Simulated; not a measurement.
# CH3ClFOSTa: one molecule under many settings

Aim: run CH3ClFOSTa under a spread of inputs, and see what each costs and gives.

Program: an electronic-structure code, Gaussian basis. Level of theory: the settings change from run to run. These are calculated values, not measurements.

3 further runs of the same task are left out: 3 that didn't finish.

**1. The geometry**

The geometry comes from an earlier relaxation with PBE0-D4 in a triple-zeta def2 set; it is a stationary point, not always the lowest conformer. Ta takes a core potential in def2 sets; no spin-orbit term is included.

SMILES `C[O][Ta]([F])(=[S])[Cl]`, 9 atoms, charge 0, spin multiplicity 1.

Atoms are counted from 1 here; the program's logs count them from 0.

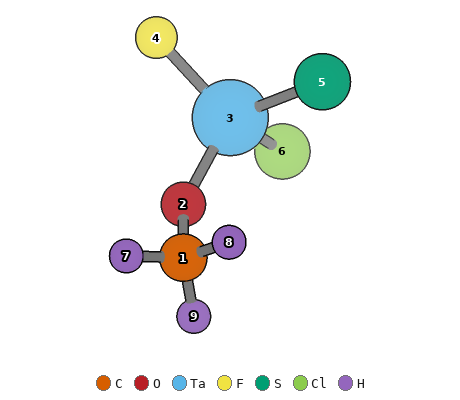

The geometry (carbon orange, oxygen red, tantalum blue, fluorine yellow, sulfur teal, chlorine green, hydrogen purple); atoms are numbered from 1 in the order of the file.

**2. SPW92/def2-mTZVPP**

in.yaml

```yaml
crystal:
  periodic: [false, false, false]
  atoms:
    - {symbol: C, position_ang: [-0.811701, -0.741124, 1.199228]}
    - {symbol: O, position_ang: [0.083047, -0.592281, 0.122637]}
    - {symbol: Ta, position_ang: [0.766818, 0.543581, -1.164687]}
    - {symbol: F, position_ang: [0.423542, -0.171875, -2.856000]}
    - {symbol: S, position_ang: [-0.266968, 2.422975, -0.953193]}
    - {symbol: Cl, position_ang: [3.010909, 0.847500, -0.795321]}
    - {symbol: H, position_ang: [-1.503905, -1.555116, 0.976210]}
    - {symbol: H, position_ang: [-1.367812, 0.186359, 1.354222]}
    - {symbol: H, position_ang: [-0.245429, -0.986319, 2.099805]}
basis:
  gaussian: {orbitals: def2-mTZVPP}
hamiltonian: {xc: {name: SPW92}}
```

Run with:

```bash
> dft run in.yaml --threads 2 --pin off --events-out ev --progress --plain --max-ram 32768MiB --backend cpu
```

Log:

```text
Functional definition: SPW92
  name "SPW92"
  cite "Dirac, Proc. Camb. Phil. Soc. 26, 376 (1930) doi:10.1017/S0305004100016108"
  cite "Slater, Phys. Rev. 81, 385 (1951) doi:10.1103/PhysRev.81.385"
  cite "Perdew & Wang, Phys. Rev. B 45, 13244 (1992) doi:10.1103/PhysRevB.45.13244"
  exchange = slater_x
  correlation = pw_c
1508 factors; their error is unknown
mean field evaluation 1: about -30635.9962 eV, gradient 7.6e1 eV
mean field evaluation 2: about -30505.1344 eV, gradient 2.6e2 eV
mean field evaluation 4: about -30643.2929 eV, gradient 3.8e1 eV
mean field evaluation 8: about -30646.7858 eV, gradient 1.2e0 eV
mean field evaluation 16: about -30646.7636 eV, gradient 3.8e-3 eV
mean field -30646.76358467 eV, -1126.2477886142 hartree, gradient 2.3e-5 eV, S^2 0.000000; 0 other end points of the search recorded, 0 dependent functions left out
reference -30646.76362328 eV, -1126.2477900330 hartree; 36, 36 occupied and 136, 136 virtual orbitals, 1508 factors
Total energy: -30646.76362328 eV, -1126.2477900330 hartree
```

It took 2 s on 2 threads of AMD EPYC 7R13, shared host.

**3. HSE06/def2-TZVPP**

Set apart from the defaults: multiplicity 3, D3(BJ) dispersion.

Changes to in.yaml since step 2:

```diff
@@ -13,3 +13,5 @@
 basis:
-  gaussian: {orbitals: def2-mTZVPP}
-hamiltonian: {xc: {name: SPW92}}
+  gaussian: {orbitals: def2-TZVPP}
+magnetization: {spin_polarized: true, initial_magnetization: 2}
+hamiltonian: {xc: {name: HSE06}, dispersion: d3bj}
+output: {forces: true}
```

Run with:

```bash
> dft run in.yaml --threads 2 --pin off --events-out ev --progress --plain --max-ram 32768MiB --backend cuda --devices 0, --max-vram 18GiB
```

Log:

```text
Functional definition: HSE06
  name "HSE06"
  cite "Heyd, Scuseria & Ernzerhof, J. Chem. Phys. 118, 8207 (2003) doi:10.1063/1.1564060"
  cite "Krukau, Vydrov, Izmaylov & Scuseria, J. Chem. Phys. 125, 224106 (2006) doi:10.1063/1.2404663"
  cite "Heyd & Scuseria, J. Chem. Phys. 120, 7274 (2004) doi:10.1063/1.1668634"
  cite "Ernzerhof & Perdew, J. Chem. Phys. 109, 3313 (1998) doi:10.1063/1.476928"
  cite "Perdew, Burke & Ernzerhof, Phys. Rev. Lett. 77, 3865 (1996) doi:10.1103/PhysRevLett.77.3865"
  parent pbe
  parameter a = 0.25
  parameter omega = 0.11/bohr
  # The whole range is PBE's own exchange, as in plane waves. The composition of these papers is wPBEh.
  exchange = pbe_x - a*pbe_x_sr(omega) + a*exact_x_sr(omega)
  correlation = pbe_c
1712 factors; their error is unknown
114 factors; integrals over basis functions are off by at most 3.7e-7 eV
mean field evaluation 1: about -30742.2353 eV, gradient 4.8e1 eV
mean field evaluation 2: about -30672.0134 eV, gradient 1.3e2 eV
mean field evaluation 4: about -30750.7773 eV, gradient 9.7e0 eV
mean field evaluation 8: about -30751.1923 eV, gradient 6.0e-1 eV
mean field evaluation 16: about -30751.2815 eV, gradient 2.8e-2 eV
mean field evaluation 32: about -30751.2817 eV, gradient 2.6e-5 eV
mean field -30751.28165395 eV, -1130.0887568155 hartree, gradient 7.7e-6 eV, S^2 2.007786; 6 other end points of the search recorded, 0 dependent functions left out
the calculation of the forces begins
reference -30751.28169960 eV, -1130.0887584928 hartree; 37, 35 occupied and 238, 240 virtual orbitals, 1712 factors
Total energy: -30751.48604805 eV, -1130.0962681601 hartree
Atom 0 at    -0.811701    -0.741124     1.199228 Å, force     0.211006     0.059572     0.052806 eV/Å
Atom 1 at     0.083047    -0.592281     0.122637 Å, force    -0.497544    -0.280676     0.596287 eV/Å
Atom 2 at     0.766818     0.543581    -1.164687 Å, force     2.717710    -5.222915    -1.042835 eV/Å
Atom 3 at     0.423542    -0.171875    -2.856000 Å, force    -0.127988     0.204915    -0.517000 eV/Å
Atom 4 at    -0.266968     2.422975    -0.953193 Å, force    -2.584922     4.920701     0.526294 eV/Å
Atom 5 at     3.010909     0.847500    -0.795321 Å, force     0.402054     0.346717     0.216548 eV/Å
Atom 6 at    -1.503905    -1.555116     0.976210 Å, force    -0.006377     0.010844     0.016799 eV/Å
Atom 7 at    -1.367812     0.186359     1.354222 Å, force    -0.041321    -0.049277     0.102813 eV/Å
Atom 8 at    -0.245429    -0.986319     2.099805 Å, force    -0.072619     0.010119     0.048290 eV/Å
Dipole moment:    -0.411249    -0.177576     0.434095 e Å
```

Wall time 31 s (1 × H100 (card shared with other runs) with 2 threads of AMD EPYC 7R13, shared host); peak host memory 0.94 GiB.

Largest force 5.979 eV/Å, dipole 3.00 D, ⟨S²⟩ 2.008.

**4. wB97M-V/def2-SVP**

Set apart from the defaults: a point charge of -1.00 e beside it, relativity set to none, the search for lower states set to off.

Changes to in.yaml since step 3:

```diff
@@ -13,5 +13,4 @@
 basis:
-  gaussian: {orbitals: def2-TZVPP}
-magnetization: {spin_polarized: true, initial_magnetization: 2}
-hamiltonian: {xc: {name: HSE06}, dispersion: d3bj}
-output: {forces: true}
+  gaussian: {orbitals: def2-SVP, point_charges: [{charge: -1.00, position_ang: [6.983, 0.245, 0.482]}]}
+hamiltonian: {xc: {name: wB97M-V}, pseudopotentials: {relativity: none}}
+scf: {lower_state_search: off}
```

Run with:

```bash
> dft run in.yaml --threads 2 --pin off --events-out ev --progress --plain --max-ram 32768MiB --backend cpu
```

Log, cut to the lines that bear on the results:

```text
Functional definition: wB97M-V
  name "wB97M-V"
  cite "Mardirossian & Head-Gordon, J. Chem. Phys. 144, 214110 (2016) doi:10.1063/1.4952647"
  cite "Becke, J. Chem. Phys. 107, 8554 (1997) doi:10.1063/1.475007"
  cite "Vydrov & Van Voorhis, J. Chem. Phys. 133, 244103 (2010) doi:10.1063/1.3521275"
  # Of w^i u^j: cxij and so on, Table III.
[...]
  gx(w, u) = 1 - cx + cx01*u + cx10*w
  gss(w, u) = css00 + css04*u^4 + css10*w + css20*w^2 + css43*w^4*u^3
  gos(w, u) = cos00 + cos10*w + (cos20 + cos21*u)*w^2 + (cos60 + cos61*u)*w^6
[...]
      + integral(e_c_pw_mod_opposite_spin*gos(b97_w_opposite, b97_u_opposite)) + vv10(b, c)
[...]
1188 factors; integrals over basis functions are off by at most 1.4e-3 eV
293 factors; integrals over basis functions are off by at most 1.0e-5 eV
[...]
mean field -30749.00188484 eV, -1130.0049768457 hartree, gradient 9.3e-6 eV, S^2 0.000000; 0 other end points of the search recorded, 0 dependent functions left out
reference -30749.00195435 eV, -1130.0049794004 hartree; 36, 36 occupied and 89, 89 virtual orbitals, 1188 factors
Total energy: -30749.00195435 eV, -1130.0049794004 hartree
Checks for a lower state left out: stability, starts, cluster_reference, orbital_swaps, neighbouring_geometries, increment
```

It took 8 s on 2 threads of AMD EPYC 7R13, shared host.

**5. B3LYP/def2-TZVPD**

Options: charge -1, multiplicity 2, atoms shaken by 0.08 Å, D3(BJ) dispersion.

in.yaml

```yaml
crystal:
  periodic: [false, false, false]
  atoms:
    - {symbol: C, position_ang: [-0.834750, -0.800134, 1.069147]}
    - {symbol: O, position_ang: [0.173248, -0.562385, 0.185768]}
    - {symbol: Ta, position_ang: [0.780106, 0.556581, -1.223116]}
    - {symbol: F, position_ang: [0.410600, -0.173240, -2.781717]}
    - {symbol: S, position_ang: [-0.266126, 2.487721, -0.925569]}
    - {symbol: Cl, position_ang: [2.974948, 0.882420, -0.820829]}
    - {symbol: H, position_ang: [-1.420081, -1.494915, 0.966500]}
    - {symbol: H, position_ang: [-1.324914, 0.033676, 1.458039]}
    - {symbol: H, position_ang: [-0.160785, -0.946839, 1.985879]}
basis:
  gaussian: {orbitals: def2-TZVPD}
total_charge: -1
magnetization: {spin_polarized: true, initial_magnetization: 1}
hamiltonian: {xc: {name: B3LYP}, dispersion: d3bj}
output: {forces: true}
```

Run with:

```bash
> dft run in.yaml --threads 2 --pin off --events-out ev --progress --plain --max-ram 32768MiB --backend cuda --devices 0, --max-vram 18GiB
```

Log, cut to the lines that bear on the results:

```text
Functional definition: B3LYP
  name "B3LYP"
  cite "Stephens, Devlin, Chabalowski & Frisch, J. Phys. Chem. 98, 11623 (1994) doi:10.1021/j100096a001"
  cite "Becke, Phys. Rev. A 38, 3098 (1988) doi:10.1103/PhysRevA.38.3098"
  cite "Lee, Yang & Parr, Phys. Rev. B 37, 785 (1988) doi:10.1103/PhysRevB.37.785"
  cite "Vosko, Wilk & Nusair, Can. J. Phys. 58, 1200 (1980) doi:10.1139/p80-159"
[...]
the host takes the grids with the factors
1699 factors; their error is unknown
[...]
mean field -30770.00004685 eV, -1130.7766450666 hartree, gradient 7.2e-6 eV, S^2 0.752773; 10 other end points of the search recorded, 0 dependent functions left out
[...]
reference -30770.00036569 eV, -1130.7766567836 hartree; 37, 36 occupied and 242, 243 virtual orbitals, 1699 factors
Total energy: -30770.45971111 eV, -1130.7935374164 hartree
Atom 0 at    -0.834750    -0.800134     1.069147 Å, force     8.472066     6.429482     4.486960 eV/Å
Atom 1 at     0.173248    -0.562385     0.185768 Å, force     0.129153    -1.423375    -0.963522 eV/Å
Atom 2 at     0.780106     0.556581    -1.223116 Å, force    -0.701719     3.392720     3.482905 eV/Å
Atom 3 at     0.410600    -0.173240    -2.781717 Å, force    -1.362861    -2.877056    -5.389156 eV/Å
Atom 4 at    -0.266126     2.487721    -0.925569 Å, force    -0.433459     0.912462     0.021439 eV/Å
Atom 5 at     2.974948     0.882420    -0.820829 Å, force     2.629256     0.142284     0.602985 eV/Å
Atom 6 at    -1.420081    -1.494915     0.966500 Å, force    -5.997666    -7.782874    -1.886533 eV/Å
Atom 7 at    -1.324914     0.033676     1.458039 Å, force    -1.389830     2.114905    -0.312790 eV/Å
Atom 8 at    -0.160785    -0.946839     1.985879 Å, force    -1.344940    -0.908548    -0.042289 eV/Å
Dipole moment:     0.011293    -0.982125    -0.055056 e Å
```

It took 2.2 min on 1 × H100 (card shared with other runs) with 2 threads of AMD EPYC 7R13, shared host; peak host memory 2.5 GiB.

Largest force 11.543 eV/Å, ⟨S²⟩ 0.753.

**6. r2SCAN/def2-TZVPD**

This run has D3(BJ) with three-body dispersion, high accuracy.

in.yaml

```yaml
crystal:
  periodic: [false, false, false]
  atoms:
    - {symbol: C, position_ang: [-0.811701, -0.741124, 1.199228]}
    - {symbol: O, position_ang: [0.083047, -0.592281, 0.122637]}
    - {symbol: Ta, position_ang: [0.766818, 0.543581, -1.164687]}
    - {symbol: F, position_ang: [0.423542, -0.171875, -2.856000]}
    - {symbol: S, position_ang: [-0.266968, 2.422975, -0.953193]}
    - {symbol: Cl, position_ang: [3.010909, 0.847500, -0.795321]}
    - {symbol: H, position_ang: [-1.503905, -1.555116, 0.976210]}
    - {symbol: H, position_ang: [-1.367812, 0.186359, 1.354222]}
    - {symbol: H, position_ang: [-0.245429, -0.986319, 2.099805]}
basis:
  gaussian: {orbitals: def2-TZVPD}
hamiltonian: {xc: {name: r2SCAN}, dispersion: d3bjatm}
accuracy: high
output: {forces: true}
```

The command is unchanged.

Log, cut to the lines that bear on the results:

```text
Functional definition: r2SCAN
  name "r2SCAN"
  cite "Furness, Kaplan, Ning, Perdew & Sun, J. Phys. Chem. Lett. 11, 8208 (2020) doi:10.1021/acs.jpclett.0c02405"
  cite "Furness, Kaplan, Ning, Perdew & Sun, J. Phys. Chem. Lett. 11, 9248 (2020) doi:10.1021/acs.jpclett.0c03077"
  parent r2scan
[...]
4515 factors; integrals over basis functions are off by at most 2.8e-5 eV
[...]
mean field -30766.74293368 eV, -1130.6569483652 hartree, gradient 9.4e-8 eV, S^2 0.000000; 0 other end points of the search recorded, 0 dependent functions left out
[...]
reference -30766.74293567 eV, -1130.6569484387 hartree; 36, 36 occupied and 243, 243 virtual orbitals, 4515 factors
Total energy: -30766.81341502 eV, -1130.6595385069 hartree
Atom 0 at    -0.811701    -0.741124     1.199228 Å, force    -0.194063    -0.035243     0.234689 eV/Å
Atom 1 at     0.083047    -0.592281     0.122637 Å, force     0.063418    -0.173065    -0.005752 eV/Å
Atom 2 at     0.766818     0.543581    -1.164687 Å, force     0.230312    -0.029043    -0.072106 eV/Å
Atom 3 at     0.423542    -0.171875    -2.856000 Å, force    -0.052626    -0.084130    -0.203684 eV/Å
Atom 4 at    -0.266968     2.422975    -0.953193 Å, force    -0.184554     0.302632     0.031678 eV/Å
Atom 5 at     3.010909     0.847500    -0.795321 Å, force     0.136152     0.013287     0.020445 eV/Å
Atom 6 at    -1.503905    -1.555116     0.976210 Å, force    -0.003536    -0.008516    -0.004304 eV/Å
Atom 7 at    -1.367812     0.186359     1.354222 Å, force    -0.002743     0.016681    -0.005651 eV/Å
Atom 8 at    -0.245429    -0.986319     2.099805 Å, force     0.007640    -0.002604     0.004686 eV/Å
Dipole moment:    -0.169110    -0.531376     0.462765 e Å
```

Run time: 17 s. Hardware: 1 × H100 (card shared with other runs) with 2 threads of AMD EPYC 7R13, shared host; peak host memory 1.4 GiB.

Largest force 0.356 eV/Å, dipole 3.48 D.

**7. r2SCANh/def2-TZVP**

Set apart from the defaults: multiplicity 3, restricted open-shell orbitals, atoms shaken by 0.08 Å, D3(BJ) with three-body dispersion, the search for lower states set to light.

in.yaml

```yaml
crystal:
  periodic: [false, false, false]
  atoms:
    - {symbol: C, position_ang: [-0.951804, -0.818493, 1.190039]}
    - {symbol: O, position_ang: [0.050017, -0.500227, 0.037593]}
    - {symbol: Ta, position_ang: [0.733717, 0.530799, -1.130462]}
    - {symbol: F, position_ang: [0.400895, -0.284602, -2.840538]}
    - {symbol: S, position_ang: [-0.294688, 2.351406, -0.917606]}
    - {symbol: Cl, position_ang: [2.947583, 0.914749, -0.686827]}
    - {symbol: H, position_ang: [-1.531736, -1.548032, 0.910402]}
    - {symbol: H, position_ang: [-1.324655, 0.106036, 1.302772]}
    - {symbol: H, position_ang: [-0.354162, -0.871310, 1.949720]}
basis:
  gaussian: {orbitals: def2-TZVP}
magnetization: {spin_polarized: false, initial_magnetization: 2}
hamiltonian: {xc: {name: r2SCANh}, dispersion: d3bjatm}
scf: {lower_state_search: light}
output: {forces: true}
```

Run with:

```bash
> dft run in.yaml --threads 2 --pin off --events-out ev --progress --plain --max-ram 32768MiB --backend cpu
```

Log, cut to the lines that bear on the results:

```text
Functional definition: r2SCANh
  name "r2SCANh"
  cite "Bursch, Neugebauer, Ehlert & Grimme, J. Chem. Phys. 156, 134105 (2022) doi:10.1063/5.0086040"
  cite "Furness, Kaplan, Ning, Perdew & Sun, J. Phys. Chem. Lett. 11, 8208 (2020) doi:10.1021/acs.jpclett.0c02405"
  cite "Furness, Kaplan, Ning, Perdew & Sun, J. Phys. Chem. Lett. 11, 9248 (2020) doi:10.1021/acs.jpclett.0c03077"
  parent r2scan
[...]
1473 factors; their error is unknown
[...]
mean field -30759.58448951 eV, -1130.3938803941 hartree, gradient 4.2e-6 eV, S^2 2.000000; 10 other end points of the search recorded, 0 dependent functions left out
[...]
reference -30759.58450353 eV, -1130.3938809097 hartree; 37, 35 occupied and 188, 190 virtual orbitals, 1473 factors
Total energy: -30759.66380628 eV, -1130.3967952319 hartree
Atom 0 at    -0.951804    -0.818493     1.190039 Å, force     3.199895     3.495786    -3.983517 eV/Å
Atom 1 at     0.050017    -0.500227     0.037593 Å, force    -3.960085    -5.023100     5.695216 eV/Å
Atom 2 at     0.733717     0.530799    -1.130462 Å, force     5.793367    -3.610083    -6.778867 eV/Å
Atom 3 at     0.400895    -0.284602    -2.840538 Å, force     0.021379     0.575987     0.388815 eV/Å
Atom 4 at    -0.294688     2.351406    -0.917606 Å, force    -3.642630     6.703375     0.802099 eV/Å
Atom 5 at     2.947583     0.914749    -0.686827 Å, force     0.786390     0.448757     0.398505 eV/Å
Atom 6 at    -1.531736    -1.548032     0.910402 Å, force    -2.985992    -3.941876    -1.353899 eV/Å
Atom 7 at    -1.324655     0.106036     1.302772 Å, force    -2.549988     2.969119     0.248086 eV/Å
Atom 8 at    -0.354162    -0.871310     1.949720 Å, force     3.337664    -1.617965     4.583562 eV/Å
Dipole moment:    -0.565024    -0.333023     0.694001 e Å
```

Run time: 2.2 min. Hardware: 2 threads of AMD EPYC 7R13, shared host; peak memory 1.4 GiB.

Largest force 9.620 eV/Å, dipole 4.59 D.

**8. HSE06/def2-mTZVP**

This run has charge -1, multiplicity 2, a point charge of 1.00 e beside it, high accuracy.

in.yaml

```yaml
crystal:
  periodic: [false, false, false]
  atoms:
    - {symbol: C, position_ang: [-0.811701, -0.741124, 1.199228]}
    - {symbol: O, position_ang: [0.083047, -0.592281, 0.122637]}
    - {symbol: Ta, position_ang: [0.766818, 0.543581, -1.164687]}
    - {symbol: F, position_ang: [0.423542, -0.171875, -2.856000]}
    - {symbol: S, position_ang: [-0.266968, 2.422975, -0.953193]}
    - {symbol: Cl, position_ang: [3.010909, 0.847500, -0.795321]}
    - {symbol: H, position_ang: [-1.503905, -1.555116, 0.976210]}
    - {symbol: H, position_ang: [-1.367812, 0.186359, 1.354222]}
    - {symbol: H, position_ang: [-0.245429, -0.986319, 2.099805]}
basis:
  gaussian: {orbitals: def2-mTZVP, point_charges: [{charge: 1.00, position_ang: [7.963, 0.513, 0.184]}]}
total_charge: -1
magnetization: {spin_polarized: true, initial_magnetization: 1}
hamiltonian: {xc: {name: HSE06}}
accuracy: high
output: {forces: true}
```

Launched as before.

Log:

```text
Functional definition: HSE06
  name "HSE06"
  cite "Heyd, Scuseria & Ernzerhof, J. Chem. Phys. 118, 8207 (2003) doi:10.1063/1.1564060"
  cite "Krukau, Vydrov, Izmaylov & Scuseria, J. Chem. Phys. 125, 224106 (2006) doi:10.1063/1.2404663"
  cite "Heyd & Scuseria, J. Chem. Phys. 120, 7274 (2004) doi:10.1063/1.1668634"
  cite "Ernzerhof & Perdew, J. Chem. Phys. 109, 3313 (1998) doi:10.1063/1.476928"
  cite "Perdew, Burke & Ernzerhof, Phys. Rev. Lett. 77, 3865 (1996) doi:10.1103/PhysRevLett.77.3865"
  parent pbe
  parameter a = 0.25
  parameter omega = 0.11/bohr
  # The whole range is PBE's own exchange, as in plane waves. The composition of these papers is wPBEh.
  exchange = pbe_x - a*pbe_x_sr(omega) + a*exact_x_sr(omega)
  correlation = pbe_c
3002 factors; integrals over basis functions are off by at most 1.2e-7 eV
131 factors; integrals over basis functions are off by at most 5.1e-9 eV
mean field evaluation 1: about -30750.8716 eV, gradient 3.2e1 eV
mean field evaluation 2: about -30714.9687 eV, gradient 9.5e1 eV
mean field evaluation 4: about -30755.3120 eV, gradient 9.0e0 eV
mean field evaluation 8: about -30755.8268 eV, gradient 4.6e-1 eV
mean field evaluation 16: about -30755.8370 eV, gradient 4.9e-2 eV
mean field evaluation 32: about -30755.8392 eV, gradient 1.7e-3 eV
mean field evaluation 64: about -30755.7969 eV, gradient 2.5e-1 eV
mean field -30755.83917247 eV, -1130.2562425318 hartree, gradient 7.3e-8 eV, S^2 0.753623; 8 other end points of the search recorded, 0 dependent functions left out
the calculation of the forces begins
reference -30755.83917686 eV, -1130.2562426929 hartree; 37, 36 occupied and 114, 115 virtual orbitals, 3002 factors
Total energy: -30755.83917686 eV, -1130.2562426929 hartree
Atom 0 at    -0.811701    -0.741124     1.199228 Å, force     0.390014     0.325185    -0.669325 eV/Å
Atom 1 at     0.083047    -0.592281     0.122637 Å, force    -0.557429    -1.987182     1.602459 eV/Å
Atom 2 at     0.766818     0.543581    -1.164687 Å, force    -0.463401     0.344204     0.702851 eV/Å
Atom 3 at     0.423542    -0.171875    -2.856000 Å, force    -0.445006    -1.035606    -2.314502 eV/Å
Atom 4 at    -0.266968     2.422975    -0.953193 Å, force    -0.941669     2.198100    -0.029786 eV/Å
Atom 5 at     3.010909     0.847500    -0.795321 Å, force     2.613214     0.221220     0.423432 eV/Å
Atom 6 at    -1.503905    -1.555116     0.976210 Å, force    -0.125518    -0.073671     0.076134 eV/Å
Atom 7 at    -1.367812     0.186359     1.354222 Å, force    -0.102073     0.013054     0.105854 eV/Å
Atom 8 at    -0.245429    -0.986319     2.099805 Å, force    -0.024644    -0.036151     0.173521 eV/Å
Dipole moment:    -0.428239    -0.834145     0.407322 e Å
```

Wall time 66 s (2 threads of AMD EPYC 7R13, shared host); peak memory 1.2 GiB.

Largest force 2.657 eV/Å, ⟨S²⟩ 0.754.

(Part 1 of 2 ends here.)
